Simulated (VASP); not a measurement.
# Atomic motion in the optical modes of CoSi

CoSi in the cubic space group P2₁3; a = 4.339 Å. Drawn are two of the zone-centre modes. The arrows give direction and relative size of each atom's displacement. Modes computed with PBEsol+U in VASP, at the computed lattice constants.

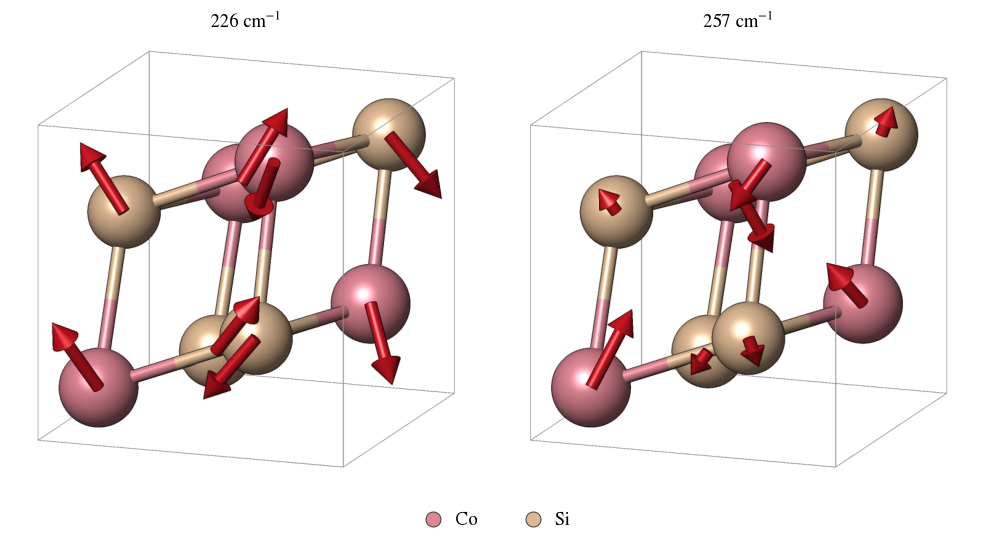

- The mode at 226 cm⁻¹ is twofold, so the motion can also point elsewhere; in it Co has 70 % of the kinetic energy.
- The mode at 257 cm⁻¹ is threefold, so the motion can also point elsewhere; in it Co has 93 % of the kinetic energy.

The run is spin-polarised.

Run time: 3.1 min on 8 MPI ranks of Intel Xeon 6975P-C (Granite Rapids), shared host (VASP, finite displacements, PBEsol+U, spin-polarised, CoSi, 8 atoms, k-mesh 6×6×6, cutoff 450 eV).
